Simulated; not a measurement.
# O vacancy in B₂O₃: how the atoms around it move

An O vacancy in B₂O₃, a crystal with space group Cmc2₁: charge state +2, in a supercell of 79 atoms. The atoms were relaxed with PBEsol.

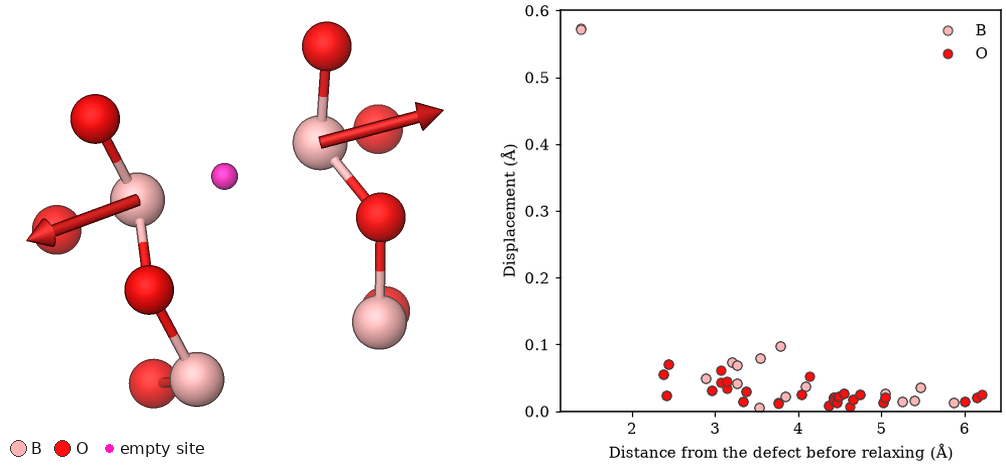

Left: the surroundings of the defect before relaxing, with arrows 3 times as long as the displacements. Right: how far each atom moves.

The nearest neighbours of the empty site are two B. Their distance from it grows from 1.38 to 1.95 Å on average. The largest displacement is 0.57 Å; beyond 4.1 Å, half the shortest distance between a defect and its periodic image, no atom moves by more than 0.04 Å.

Cost of the run (relaxation of atoms, PBEsol, B32O47, 79 atoms, charge +2, k-mesh 1×1×1, cutoff 420 eV): 77 s of wall time on 2 threads of Arm Neoverse V2, shared host.
